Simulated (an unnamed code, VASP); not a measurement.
# Ca4Ga4Si4H5: VASP beside the unnamed code

Wanted: the spread between two codes on one cell, functional and k mesh. The structure shown is the end of the VASP relaxation below.

Calculated with the unnamed code; plane waves, with VASP 6.6.1 beside it; single point at PBEsol.

### 1. The structure

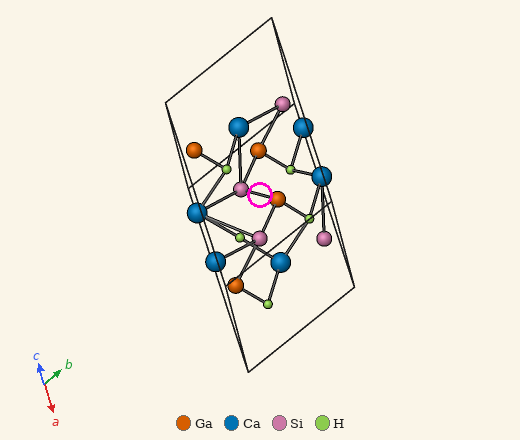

Start, viewed from a free direction; gallium orange, calcium blue, silicon pink, hydrogen green. A ring marks the centre wherever it is empty. Some periodic images of atoms are drawn too.

The cell holds 17 atoms: 4 Ga, 4 Ca, 4 Si and 5 H. Its edges and angles: a = 8.421 Å, b = 8.421 Å, c = 6.135 Å, α = 114.0°, β = 114.0°, γ = 114.1°. It derives from CaGaSiH. Nearest the centre at fractional (0.083, 0.667, 0.250): Ga4 at 1.21 Å, Si11 at 1.22 Å, H17 at 2.02 Å, H16 at 2.32 Å, H15 at 2.83 Å, Ca6 at 3.05 Å, Ca7 at 3.07 Å, Ca5 at 3.08 Å.

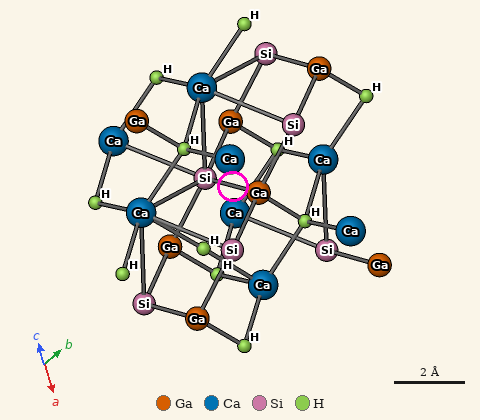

The atoms within 5 Å of the centre. A ring marks the centre wherever it is empty.

### 2. VASP: relaxation, PBEsol

This run makes the geometry at which the two programs are then compared.

Lines of VASP's logs that name or quote its potential files are left out.

INCAR

```
SYSTEM = Ca4Ga4Si4H5
PREC = Normal
ENCUT = 280
EDIFF = 1E-05
NELM = 120
ISMEAR = 1
SIGMA = 0.15
LREAL = Auto
ALGO = Fast
GGA = PS
NBANDS = 49
LORBIT = 11
LWAVE = .FALSE.
LCHARG = .FALSE.
KPAR = 3
IBRION = 2
NSW = 60
ISIF = 2
EDIFFG = -0.05
POTIM = 0.4
MAXMIX = 40
ISYM = 0
```

POSCAR

```
Ca4Ga4Si4H5
1.0
   -6.1183391399      3.5324247494      4.5828855085
    6.1183391399     -3.5324247494      4.5828855085
    2.0394463799      3.5324247494     -4.5828855085
Ga Ca Si H
4 4 4 5
Direct
    0.2788495937      0.2785338775      0.0043361487
    0.7793396275      0.7748632542      0.0006496006
    0.7782432425      0.2761042750      0.5011512263
    0.2770760431      0.7777569213      0.5008418002
    0.8287150855      0.6604734866      0.4975026988
    0.3297025698      0.1644478368      0.5016368337
    0.3295179462      0.6612983619     -0.0030090972
    0.8360883604      0.1669143197      0.0048193995
    0.3761660712      0.5388597474      0.4853317316
    0.8829740772      0.0483032798      0.4998721470
    0.8779230843      0.5513559604      0.0004701332
    0.3851726557      0.0559320935      0.0077542957
    0.4655238748      0.4665964950     -0.0082585067
    0.9648586715      0.9668632011     -0.0049445331
    0.9669350837      0.4680957146      0.4958116048
    0.4688200224      0.9690037421      0.5003852031
    0.0865562538      0.4200838373      0.0052398890
```

KPOINTS

```
Automatic mesh
0
Gamma
4 4 4
0 0 0
```

The projector-augmented-wave data sets are Ga, Ca_pv, Si and H (PBE family, release 64).

Run with:

```console
> mpirun -np 3 vasp_std
```

Numbers of over 12 decimals in the logs are rounded to 6 here.

The program printed:

```text
[banner, memory and clock lines left out]
running    3 mpi-ranks, on    1 nodes
 distrk:  each k-point on    1 cores,    3 groups
 distr:  one band on    1 cores,    1 groups

 POSCAR found type information on POSCAR GaCaSiH
 POSCAR found :  4 types and      17 ions
|                                                                             |
|               ----> ADVICE to this user running VASP <----                  |
|                                                                             |
|     You enforced a specific xc type in the INCAR file but a different       |
|     [... a line on the potential file left out ...]
|     I HOPE YOU KNOW WHAT YOU ARE DOING!                                     |
|                                                                             |

 LDA part: xc-table for (Slater+PW92), standard interpolation
 POSCAR, INCAR and KPOINTS ok, starting setup
 FFT: planning ... GRIDC
 FFT: planning ... GRID_SOFT
 FFT: planning ... GRID
 WAVECAR not read
 entering main loop
       N       E                     dE             d eps       ncg     rms          rms(c)
DAV:   1     0.525148735593E+03    0.52515E+03   -0.14432E+04  3955   0.117E+03
DAV:   2     0.413410607889E+02   -0.48381E+03   -0.46089E+03  3528   0.391E+02
DAV:   3    -0.608921538057E+02   -0.10223E+03   -0.98299E+02  4440   0.149E+02
DAV:   4    -0.673416917864E+02   -0.64495E+01   -0.63982E+01  5272   0.444E+01
DAV:   5    -0.675242319067E+02   -0.18254E+00   -0.18203E+00  5744   0.792E+00    0.110E+01
RMM:   6    -0.665486666152E+02    0.97557E+00   -0.93848E-01  4830   0.321E+00    0.628E+00
RMM:   7    -0.662780725781E+02    0.27059E+00   -0.11981E+00  4788   0.339E+00    0.983E-01
RMM:   8    -0.662686195108E+02    0.94531E-02   -0.88683E-02  4529   0.163E+00    0.364E-01
RMM:   9    -0.662699046436E+02   -0.12851E-02   -0.22695E-02  5123   0.688E-01    0.167E-01
RMM:  10    -0.662701638230E+02   -0.25918E-03   -0.32850E-03  5395   0.225E-01    0.107E-01
RMM:  11    -0.662702166909E+02   -0.52868E-04   -0.53204E-04  5408   0.869E-02    0.184E-02
RMM:  12    -0.662702265312E+02   -0.98403E-05   -0.12331E-04  4812   0.377E-02    0.126E-02
RMM:  13    -0.662702288989E+02   -0.23678E-05   -0.29996E-05  3185   0.229E-02
   1 F= -.66270229E+02 E0= -.66269534E+02  d E =-.662702E+02
[...]
2 F= -.66339051E+02 E0= -.66338167E+02  d E =-.688226E-01
[...]
WARNING in EDDRMM: call to ZHEGV failed, returncode =   6  3     29
[...]
3 F= -.66347861E+02 E0= -.66346888E+02  d E =-.776320E-01
[...]
4 F= -.66352514E+02 E0= -.66351535E+02  d E =-.465304E-02
[...]
5 F= -.66355535E+02 E0= -.66354545E+02  d E =-.767443E-02
[...]
6 F= -.66355829E+02 E0= -.66354834E+02  d E =-.796823E-02
 curvature:  -1.62 expect dE=-0.310E-02 dE for cont linesearch -0.548E-07
 trial: gam= 0.36452 g(F)=  0.191E-02 g(S)=  0.000E+00 ort = 0.134E-04 (trialstep = 0.150E+01)
 search vector abs. value=  0.262E-02
 bond charge predicted
       N       E                     dE             d eps       ncg     rms          rms(c)
DAV:   1    -0.663568350299E+02   -0.10076E-02   -0.10808E-01  5492   0.251E+00    0.852E-02
RMM:   2    -0.663577416102E+02   -0.90658E-03   -0.10026E-02  4720   0.583E-01    0.155E-01
RMM:   3    -0.663580477479E+02   -0.30614E-03   -0.30116E-03  5250   0.236E-01    0.204E-01
RMM:   4    -0.663580832209E+02   -0.35473E-04   -0.58990E-04  4665   0.113E-01    0.179E-01
RMM:   5    -0.663581552005E+02   -0.71980E-04   -0.27206E-04  5157   0.588E-02    0.145E-01
RMM:   6    -0.663581064558E+02    0.48745E-04   -0.49359E-05  3776   0.394E-02    0.106E-01
RMM:   7    -0.663580588113E+02    0.47644E-04   -0.13489E-04  4287   0.614E-02    0.104E-01
RMM:   8    -0.663580453130E+02    0.13498E-04   -0.73150E-05  4413   0.355E-02    0.879E-02
RMM:   9    -0.663580399030E+02    0.54100E-05   -0.16474E-05  2440   0.197E-02
   7 F= -.66358040E+02 E0= -.66357074E+02  d E =-.221077E-02
 trial-energy change:   -0.002211  1 .order   -0.002159   -0.002862   -0.001455
 step:   2.6122(harm=  3.0451)  dis= 0.00802  next Energy=   -66.358603 (dE=-0.277E-02)
 reached required accuracy - stopping structural energy minimisation
```

OUTCAR, selected parts (step 2):

```text
ion  position               nearest neighbor table
   1  0.279  0.279  0.004-  13 1.78   9 2.34  12 2.39  10 2.43   5 3.08   7 3.10   6 3.10   8 3.46
                             6 3.47   5 3.51
   2  0.779  0.775  0.001-  14 1.76  11 2.35  10 2.43   9 2.48   6 3.08   5 3.10   8 3.12   6 3.47
                             5 3.48   7 3.50
   3  0.778  0.276  0.501-  15 1.77  10 2.41  12 2.42  11 2.45   7 3.09   5 3.10   8 3.11   8 3.48
                             7 3.49   6 3.50
   4  0.277  0.778  0.501-  16 1.76  11 2.45  12 2.45   9 2.46   6 3.10   7 3.12   8 3.13   8 3.47
                             7 3.48   5 3.48
   5  0.829  0.660  0.498-  15 2.35  14 2.37  13 2.40  11 3.06   1 3.08   2 3.10   3 3.10  10 3.10
                            12 3.12  12 3.44   2 3.48   9 3.48   4 3.48  11 3.48   1 3.51   6 4.06
   6  0.330  0.164  0.502-  13 2.33  16 2.38  14 2.39   9 3.06  11 3.07  12 3.08   2 3.08   4 3.10
                             1 3.10   2 3.47  10 3.47   1 3.47  11 3.49  12 3.49   3 3.50   8 4.05
   7  0.330  0.661  0.997-  17 2.26  13 2.35  15 2.38  16 2.39   3 3.09   1 3.10  10 3.10   4 3.12
                             9 3.13  12 3.13   9 3.48   4 3.48  10 3.48   3 3.49   2 3.50  11 3.54
   8  0.836  0.167  0.005-  17 2.31  14 2.34  15 2.35  16 2.40   9 3.03  10 3.09   3 3.11  11 3.12
                             2 3.12   4 3.13   1 3.46   4 3.47   3 3.48  10 3.49  12 3.53   9 3.56
   9  0.376  0.539  0.485-   1 2.34   4 2.46   2 2.48   8 3.03   6 3.06   7 3.13   7 3.48   5 3.48
                             8 3.56
  10  0.883  0.048  0.500-   3 2.41   2 2.43   1 2.43   8 3.09   7 3.10   5 3.10   6 3.47   7 3.48
                             8 3.49
  11  0.878  0.551  0.000-   2 2.35   4 2.45   3 2.45   5 3.06   6 3.07   8 3.12   5 3.48   6 3.49
                             7 3.54
  12  0.385  0.056  0.008-   1 2.39   3 2.42   4 2.45   6 3.08   5 3.12   7 3.13   5 3.44   6 3.49
                             8 3.53
  13  0.466  0.467  0.992-   1 1.78   6 2.33   7 2.35   5 2.40
  14  0.965  0.967  0.995-   2 1.76   8 2.34   5 2.37   6 2.39
  15  0.967  0.468  0.496-   3 1.77   5 2.35   8 2.35   7 2.38
  16  0.469  0.969  0.500-   4 1.76   6 2.38   7 2.39   8 2.40
  17  0.087  0.420  0.005-   7 2.26   8 2.31

 Found     36 irreducible k-points:

   k-points           NKPTS =     36   k-points in BZ     NKDIM =     36   number of bands    NBANDS=     49

   dimension x,y,z NGX =    36 NGY =   36 NGZ =   28
   dimension x,y,z NGXF=    72 NGYF=   72 NGZF=   56

   ENCUT  =  280.0 eV  20.58 Ry    4.54 a.u.  11.49 11.49  8.37*2*pi/ulx,y,z

   NELECT =      65.0000    total number of electrons

 k-points in reciprocal lattice and weights: Automatic mesh
   0.00000000  0.00000000  0.00000000       0.016
   0.25000000 -0.00000000  0.00000000       0.031
  -0.25000000  0.00000000  0.25000000       0.031
  -0.00000000  0.25000000 -0.25000000       0.031
   0.00000000 -0.25000000 -0.00000000       0.031
   0.50000000 -0.00000000  0.00000000       0.016
   0.50000000 -0.00000000  0.50000000       0.016
  -0.00000000  0.50000000  0.50000000       0.016
  -0.00000000  0.50000000  0.00000000       0.016
[...]
-0.25000000  0.25000000  0.50000000       0.031
   0.50000000  0.50000000  0.50000000       0.016

 average (electrostatic) potential at core
       1 -12.7114       2 -12.5753       3 -12.7267       4 -12.7321       5 -46.2831
       6 -46.2822       7 -46.1511       8 -46.1717       9 -84.4059      10 -84.3885
      11 -84.4114      12 -84.2960      13 -31.8030      14 -31.7337      15 -31.8180
      16 -31.8249      17 -31.9733

 E-fermi :   4.2932

 k-point     1 :       0.0000    0.0000    0.0000
  band No.  band energies     occupation
    ...
     29       2.3174      2.00000
     30       3.0499      2.00000
     31       3.4765      2.00000
     32       3.4981      2.00000
     33       3.5063      2.00000
     34       4.9209     -0.00000
     35       5.4731     -0.00000
     36       5.5539     -0.00000
     37       6.0312     -0.00000
     38       6.9927     -0.00000
    ...

 k-point     2 :       0.2500   -0.0000    0.0000
  band No.  band energies     occupation
    ...
     29       2.5532      2.00000
     30       2.9452      2.00000
     31       3.2196      2.00000
     32       3.2655      2.00000
     33       4.0691      2.05583
     34       5.6756     -0.00000
     35       5.8713     -0.00000
     36       6.0779     -0.00000
     37       6.1647     -0.00000
     38       6.7585     -0.00000
    ...

 k-point     3 :      -0.2500    0.0000    0.2500
  band No.  band energies     occupation
    ...
     29       2.5498      2.00000
     30       2.9340      2.00000
     31       3.2189      2.00000
     32       3.2692      2.00000
     33       4.0671      2.05467
     34       5.6759     -0.00000
     35       5.8717     -0.00000
     36       6.0802     -0.00000
     37       6.1635     -0.00000
     38       6.7624     -0.00000
    ...

  Total        1.6022162      1.3825302      0.0668857     -0.0602204      0.0139745      0.0472829
  in kB        9.7189087      8.3863115      0.4057228     -0.3652921      0.0847679      0.2868141
  external PRESSURE =       6.1703143 kB  Pullay stress =       0.0000000 kB

  energy-cutoff  :      280.00
  volume of cell :      264.13
      direct lattice vectors                 reciprocal lattice vectors
    -6.118339140  3.532424749  4.582885509     0.000000000  0.141545832  0.109101569
     6.118339140 -3.532424749  4.582885509     0.122582286  0.070772916  0.109101569
     2.039446380  3.532424749 -4.582885509     0.122582286  0.212318748  0.000000000

 POSITION                                       TOTAL-FORCE (eV/Angst)
 -----------------------------------------------------------------------------------
      2.02533      3.53353     -2.05149        -0.012992     -0.027461      0.017496
      2.03483      3.52404      2.51660        -0.001826      0.013392     -0.015101
     -2.04220      3.53041      2.52246         0.012438     -0.001406      0.017235
      4.09201      0.01064      2.52270        -0.016513     -0.025443      0.007820
     -0.00329      2.35573      4.55674         0.019710     -0.005398      0.007942
     -0.00271      2.34418     -0.02613         0.002320     -0.016293      0.012727
      4.07664      2.34986      0.00387         0.000522      0.003467      0.006397
     -4.08345      2.35912      4.55936        -0.013375     -0.014279     -0.010549
      2.03308      1.16760      1.97895        -0.010609      0.009075      0.004223
     -4.08815      4.70552      1.97633        -0.002607      0.033674      0.013364
     -2.03595      1.17897      6.55248        -0.024671     -0.012337     -0.002046
     -2.03708      1.18337      1.97093         0.040263     -0.020739      0.001018
      2.04084      3.51016     -0.27069         0.009180      0.022706     -0.034306
      2.03469      3.51739      4.29677        -0.009874      0.021985     -0.032429
     -2.03781      3.53638      4.30214         0.004097      0.030812     -0.026724
      4.07005     -0.00750      4.29615        -0.012542     -0.018422     -0.005900
      2.05784     -1.15588      2.31034         0.016478      0.006668      0.038832
 -----------------------------------------------------------------------------------
    total drift:                                0.017187      0.033378      0.009907

  FREE ENERGIE OF THE ION-ELECTRON SYSTEM (eV)
  ---------------------------------------------------
  free  energy   TOTEN  =       -66.3580399030 eV

  energy  without entropy=      -66.3551407110  energy(sigma->0) =      -66.35707351

 reached required accuracy - stopping structural energy minimisation

 total charge
# of ion       s       p       d       tot
------------------------------------------
    1        1.122   1.351   0.151   2.624
    2        1.136   1.378   0.138   2.652
    3        1.121   1.348   0.151   2.621
    4        1.121   1.349   0.153   2.623
    5        0.182   6.153   0.555   6.890
    6        0.182   6.153   0.555   6.891
    7        0.190   6.163   0.588   6.941
    8        0.189   6.160   0.578   6.927
    9        0.774   0.914   0.000   1.688
   10        0.773   0.916   0.000   1.689
   11        0.775   0.912   0.000   1.687
   12        0.769   0.938   0.000   1.707
   13        0.519   0.007   0.000   0.526
   14        0.522   0.007   0.000   0.529
   15        0.521   0.007   0.000   0.528
   16        0.520   0.007   0.000   0.528
   17        0.462   0.010   0.000   0.472
--------------------------------------------------
tot         10.878  33.776   2.870  47.523

[... 3 further parts left out ...]
```

(Part 1 of 2 ends here.)

[Lines on the potential files, build, host, timing and source positions are cut from VASP's logs without a mark.]

[Logs are printed without paths, hosts, clocks, repeated set-up lines and the standing remarks that a program may print on its own settings, such as how far it seeks lower states.]

[Hosts, paths, dates, database ids (printed as entryN), source tags and the programs' standing remarks are cut or masked in the printed files.]
